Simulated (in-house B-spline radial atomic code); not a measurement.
**Lu²⁷⁺: ionisation energy by several methods**

Aim: the ionisation energy of Lu²⁷⁺ by several methods, each as the difference of two self-consistent energies (Lu²⁷⁺ and the next ion, [Kr] 4d7).

The numbers are computed with in-house B-spline radial atomic code version 1 (scalar-relativistic (X2C), several functionals, spin-polarised; spherical all-electron atom at the radial basis limit), except any that are marked as measured or tabulated.

## Step 1: What is computed

* element: lutetium (Z = 71)
* charge: +27
* electrons: 44
* configuration: [Kr] 4d8
* nucleus: Fermi, rms radius 5.370 fm

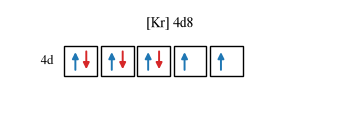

Occupation of the outer shells (arrows by Hund's rule).

Where spins are not typed, each open shell is filled with up spins first.

## Step 2: AM05, a GGA

Settings of the run:

```ini
Z = 71
electrons = 44.0
configuration = [Kr] 4d8
hamiltonian = x2c
method = am05
spin_polarised = True
nucleus = fermi
rms_radius = 5.37
mass_number = 175
atomic_mass = 174.940777211
speed_of_light = 137.035999084
```

From the run's result record (rounded, not every field):

```text
status: converged
scf [iteration, energy, orbital gradient]:
  - [1, -14157.9737367, 4.24]
  - [2, -14209.1435835, 1.1]
  - [3, -14214.2151683, 0.355]
  - [4, -14214.8250108, 0.12]
  - [5, -14214.8958713, 0.0425]
  - [6, -14214.904494, 0.00107]
  - [7, -14214.9044985, 1.87e-05]
  - [8, -14214.9044985, 5.48e-07]
energy [hartree]: {"total": -14214.9044985, "kinetic": 15890.8966127, "nuclear": -33814.6022392, "coulomb": 3968.05519858, "xc": -259.254070544}
orbitals [hartree, bohr; first row names the columns]:
  - ["name", "occ", "eps", "<r>", "<r^2>", "<1/r>", "r_max"]
  - ["1s up", 1.0, -2348.5429, 0.018558, 0.00048081, 89.467, 0.011225]
  - ["1s down", 1.0, -2348.5407, 0.018558, 0.0004808, 89.467, 0.011225]
  - ["2s up", 1.0, -428.22165, 0.081157, 0.0078485, 20.813, 0.069222]
  - ["2s down", 1.0, -428.15584, 0.081153, 0.007848, 20.815, 0.069218]
  - ["2p up", 3.0, -381.94525, 0.072447, 0.006427, 17.757, 0.056082]
  - ["2p down", 3.0, -381.89112, 0.072442, 0.0064263, 17.758, 0.056078]
  - ["3s up", 1.0, -123.43051, 0.21159, 0.051278, 7.5238, 0.19587]
  - ["3s down", 1.0, -123.38948, 0.21154, 0.05125, 7.525, 0.19587]
  - ["3p up", 3.0, -109.46279, 0.21076, 0.051545, 6.703, 0.19277]
  - ["3p down", 3.0, -109.4188, 0.2107, 0.051511, 6.7042, 0.19278]
  - ["3d up", 5.0, -92.283777, 0.1914, 0.042878, 6.2642, 0.15708]
  - ["3d down", 5.0, -92.225149, 0.19137, 0.04286, 6.2643, 0.15712]
  - ["4s up", 1.0, -48.903845, 0.44816, 0.22597, 3.3613, 0.43245]
  - ["4s down", 1.0, -48.758454, 0.44828, 0.22611, 3.3599, 0.4324]
  - ["4p up", 3.0, -43.924853, 0.46442, 0.24408, 3.0482, 0.44668]
  - ["4p down", 3.0, -43.781663, 0.46464, 0.24432, 3.0463, 0.44666]
  - ["4d up", 5.0, -37.438505, 0.47291, 0.25587, 2.8028, 0.44728]
  - ["4d down", 3.0, -37.295368, 0.47325, 0.25628, 2.8009, 0.44731]
sum_r [bohr^k]: {"-1": 492.4427, "1": 11.70341, "2": 4.861081}
ionisation_energy [hartree]: 38.1449253
```

It took 0.23 s on 1 thread, shared host.

The run also solves the next ion with the same method; the record keeps the difference, ionisation_energy.

## Step 3: SCAN, a meta-GGA

The settings differ from step 2 so:

```diff
@@ -4,3 +4,3 @@
 hamiltonian = x2c
-method = am05
+method = scan,scan
 spin_polarised = True
```

From the record:

```text
status: converged
iterations: 7
energy [hartree]: {"total": -14225.040256, "kinetic": 15905.9792978, "nuclear": -33829.940272, "coulomb": 3968.42780759, "xc": -269.507089419}
orbitals [hartree, bohr; first row names the columns]:
  - ["name", "occ", "eps", "<r>"]
  - ["1s up", 1.0, -2353.6577, 0.018546]
  - ["1s down", 1.0, -2353.6539, 0.018546]
  - ["2s up", 1.0, -429.91654, 0.081064]
  - ["2s down", 1.0, -429.86512, 0.081064]
  - ["2p up", 3.0, -383.14677, 0.072422]
  - ["2p down", 3.0, -383.09645, 0.07242]
  - ["3s up", 1.0, -124.22896, 0.21106]
  - ["3s down", 1.0, -124.19716, 0.21102]
  - ["3p up", 3.0, -110.01664, 0.21043]
  - ["3p down", 3.0, -109.97857, 0.21038]
  - ["3d up", 5.0, -92.577685, 0.19138]
  - ["3d down", 5.0, -92.518043, 0.19136]
  - ["4s up", 1.0, -49.270603, 0.44819]
  - ["4s down", 1.0, -49.062089, 0.44848]
  - ["4p up", 3.0, -44.179484, 0.46441]
  - ["4p down", 3.0, -43.975506, 0.4648]
  - ["4d up", 5.0, -37.520986, 0.47329]
  - ["4d down", 3.0, -37.319875, 0.47375]
sum_r [bohr^k]: {"-1": 492.6832, "1": 11.70396, "2": 4.861268}
ionisation_energy [hartree]: 38.1538403
```

Run time: 0.37 s. Hardware: 1 thread, shared host.

Meta-GGA runs start from a PBE run whose iterations are not counted.

## Step 4: exchange-only LDA

The settings differ from step 3 so:

```diff
@@ -4,3 +4,3 @@
 hamiltonian = x2c
-method = scan,scan
+method = lda,
 spin_polarised = True
```

From the record:

```text
status: converged
iterations: 8
energy [hartree]: {"total": -14208.8959596, "kinetic": 15887.4334341, "nuclear": -33810.5022859, "coulomb": 3967.37811656, "xc": -253.205224434}
orbitals [hartree, bohr; first row names the columns]:
  - ["name", "occ", "eps", "<r>"]
  - ["1s up", 1.0, -2348.247, 0.018561]
  - ["1s down", 1.0, -2348.2443, 0.018561]
  - ["2s up", 1.0, -428.06549, 0.081166]
  - ["2s down", 1.0, -427.99869, 0.081163]
  - ["2p up", 3.0, -381.85545, 0.072444]
  - ["2p down", 3.0, -381.79994, 0.072439]
  - ["3s up", 1.0, -123.31418, 0.21165]
  - ["3s down", 1.0, -123.26903, 0.2116]
  - ["3p up", 3.0, -109.36449, 0.2108]
  - ["3p down", 3.0, -109.31677, 0.21074]
  - ["3d up", 5.0, -92.180911, 0.19144]
  - ["3d down", 5.0, -92.119977, 0.19141]
  - ["4s up", 1.0, -48.799622, 0.44829]
  - ["4s down", 1.0, -48.644341, 0.44839]
  - ["4p up", 3.0, -43.82746, 0.46462]
  - ["4p down", 3.0, -43.674288, 0.46481]
  - ["4d up", 5.0, -37.346766, 0.47321]
  - ["4d down", 3.0, -37.194484, 0.47352]
sum_r [bohr^k]: {"-1": 492.3759, "1": 11.70777, "2": 4.866282}
ionisation_energy [hartree]: 38.0426934
```

Run time: 0.21 s. Hardware: 1 thread, shared host.

## Step 5: PBEsol, a GGA

The settings differ from step 4 so:

```diff
@@ -4,3 +4,3 @@
 hamiltonian = x2c
-method = lda,
+method = pbesol
 spin_polarised = True
```

From the record:

```text
status: converged
iterations: 8
energy [hartree]: {"total": -14219.3176457, "kinetic": 15898.7365597, "nuclear": -33822.7095107, "coulomb": 3968.36568954, "xc": -263.710384287}
orbitals [hartree, bohr; first row names the columns]:
  - ["name", "occ", "eps", "<r>"]
  - ["1s up", 1.0, -2349.6628, 0.018551]
  - ["1s down", 1.0, -2349.6612, 0.018551]
  - ["2s up", 1.0, -428.36985, 0.08113]
  - ["2s down", 1.0, -428.30336, 0.081127]
  - ["2p up", 3.0, -382.0048, 0.072434]
  - ["2p down", 3.0, -381.95084, 0.072429]
  - ["3s up", 1.0, -123.46901, 0.21149]
  - ["3s down", 1.0, -123.4332, 0.21145]
  - ["3p up", 3.0, -109.47535, 0.21069]
  - ["3p down", 3.0, -109.43623, 0.21064]
  - ["3d up", 5.0, -92.279633, 0.19137]
  - ["3d down", 5.0, -92.223303, 0.19135]
  - ["4s up", 1.0, -48.924, 0.44809]
  - ["4s down", 1.0, -48.772772, 0.44821]
  - ["4p up", 3.0, -43.9371, 0.46441]
  - ["4p down", 3.0, -43.788051, 0.46462]
  - ["4d up", 5.0, -37.440884, 0.47304]
  - ["4d down", 3.0, -37.292575, 0.47338]
sum_r [bohr^k]: {"-1": 492.5741, "1": 11.7032, "2": 4.861225}
ionisation_energy [hartree]: 38.1409481
```

It took 0.23 s on 1 thread, shared host.

## Step 6: r2SCAN, a meta-GGA

The settings differ from step 5 so:

```diff
@@ -4,3 +4,3 @@
 hamiltonian = x2c
-method = pbesol
+method = r2scan
 spin_polarised = True
```

From the record:

```text
status: converged
iterations: 7
energy [hartree]: {"total": -14224.352472, "kinetic": 15905.1904262, "nuclear": -33829.0457611, "coulomb": 3968.31335595, "xc": -268.810493054}
orbitals [hartree, bohr; first row names the columns]:
  - ["name", "occ", "eps", "<r>"]
  - ["1s up", 1.0, -2353.6821, 0.018547]
  - ["1s down", 1.0, -2353.6817, 0.018547]
  - ["2s up", 1.0, -429.95241, 0.081092]
  - ["2s down", 1.0, -429.85233, 0.081085]
  - ["2p up", 3.0, -383.19019, 0.072438]
  - ["2p down", 3.0, -383.11245, 0.072429]
  - ["3s up", 1.0, -124.15385, 0.2111]
  - ["3s down", 1.0, -124.13479, 0.21106]
  - ["3p up", 3.0, -109.9806, 0.21042]
  - ["3p down", 3.0, -109.95174, 0.21037]
  - ["3d up", 5.0, -92.592722, 0.19131]
  - ["3d down", 5.0, -92.52452, 0.19132]
  - ["4s up", 1.0, -49.246896, 0.44827]
  - ["4s down", 1.0, -49.039541, 0.44856]
  - ["4p up", 3.0, -44.171357, 0.46446]
  - ["4p down", 3.0, -43.966823, 0.46487]
  - ["4d up", 5.0, -37.528014, 0.47333]
  - ["4d down", 3.0, -37.322728, 0.47384]
sum_r [bohr^k]: {"-1": 492.6696, "1": 11.70456, "2": 4.861857}
ionisation_energy [hartree]: 38.1552373
```

Wall time 0.37 s (1 thread, shared host).

## Step 7: BP86, a GGA

The settings differ from step 6 so:

```diff
@@ -4,3 +4,3 @@
 hamiltonian = x2c
-method = r2scan
+method = b88,p86
 spin_polarised = True
```

From the record:

```text
status: converged
iterations: 8
energy [hartree]: {"total": -14225.9017981, "kinetic": 15908.3283522, "nuclear": -33833.0034632, "coulomb": 3969.13860473, "xc": -270.365291871}
orbitals [hartree, bohr; first row names the columns]:
  - ["name", "occ", "eps", "<r>"]
  - ["1s up", 1.0, -2350.9849, 0.018543]
  - ["1s down", 1.0, -2350.9839, 0.018543]
  - ["2s up", 1.0, -428.57282, 0.081101]
  - ["2s down", 1.0, -428.50664, 0.081097]
  - ["2p up", 3.0, -382.12772, 0.072417]
  - ["2p down", 3.0, -382.07455, 0.072411]
  - ["3s up", 1.0, -123.52942, 0.21139]
  - ["3s down", 1.0, -123.49832, 0.21135]
  - ["3p up", 3.0, -109.51187, 0.21061]
  - ["3p down", 3.0, -109.4772, 0.21056]
  - ["3d up", 5.0, -92.297863, 0.19133]
  - ["3d down", 5.0, -92.24415, 0.19132]
  - ["4s up", 1.0, -48.954478, 0.44798]
  - ["4s down", 1.0, -48.802964, 0.44811]
  - ["4p up", 3.0, -43.959942, 0.46429]
  - ["4p down", 3.0, -43.810805, 0.46453]
  - ["4d up", 5.0, -37.452951, 0.47296]
  - ["4d down", 3.0, -37.305075, 0.47333]
sum_r [bohr^k]: {"-1": 492.7371, "1": 11.7006, "2": 4.858557}
ionisation_energy [hartree]: 38.1535401
```

Run time: 0.23 s. Hardware: 1 thread, shared host.

## Step 8: The ladder

| method | rung | total energy (hartree) | ΔSCF (eV) | −ε highest (eV) | ΔSCF less tabulated (eV) |
| --- | --- | --- | --- | --- | --- |
| exchange-only LDA | LDA | -14208.8960 | 1035.19 | 1012.11 (4d down) | +3.19 |
| AM05 | GGA | -14214.9045 | 1037.98 | 1014.86 (4d down) | +5.98 |
| PBEsol | GGA | -14219.3176 | 1037.87 | 1014.78 (4d down) | +5.87 |
| BP86 | GGA | -14225.9018 | 1038.21 | 1015.12 (4d down) | +6.21 |
| SCAN | meta-GGA | -14225.0403 | 1038.22 | 1015.53 (4d down) | +6.22 |
| r2SCAN | meta-GGA | -14224.3525 | 1038.26 | 1015.60 (4d down) | +6.26 |

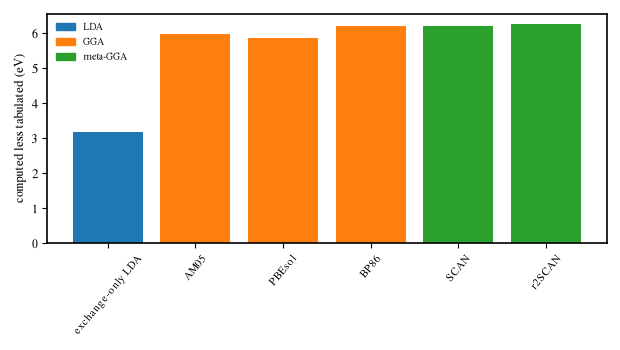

Error of each method against the tabulated value; one colour a rung.

Against the tabulated ionisation energy, 1032 ± 4 eV (tabulated theoretical; NIST Atomic Spectra Database), the best here is exchange-only LDA (+3.19 eV) and the worst r2SCAN (+6.26 eV, or 0.61 %). The table's own uncertainty exceeds the spread between the methods, so their order is not settled. Relativistic terms that these runs lack can be as large as the gaps between close methods, so the nearest may be so by luck. Spin-orbit coupling is left out. Open shells are averaged (over orientations, and over spins where the run is restricted), while tables refer to the lowest levels.

Members of this set that are not shown: 1 used exact exchange with fractional occupations of an open shell, which is unsound here.

Cost against accuracy (CPU time on one thread of a shared host; * marks runs that also wrote radial tables):

| method | CPU time | miss (eV) |
| --- | --- | --- |
| exchange-only LDA | 0.21 s | +3.19 |
| BP86 | 0.22 s | +6.21 |
| AM05 | 0.23 s | +5.98 |
| PBEsol | 0.23 s | +5.87 |
| SCAN | 0.37 s | +6.22 |
| r2SCAN | 0.37 s | +6.26 |
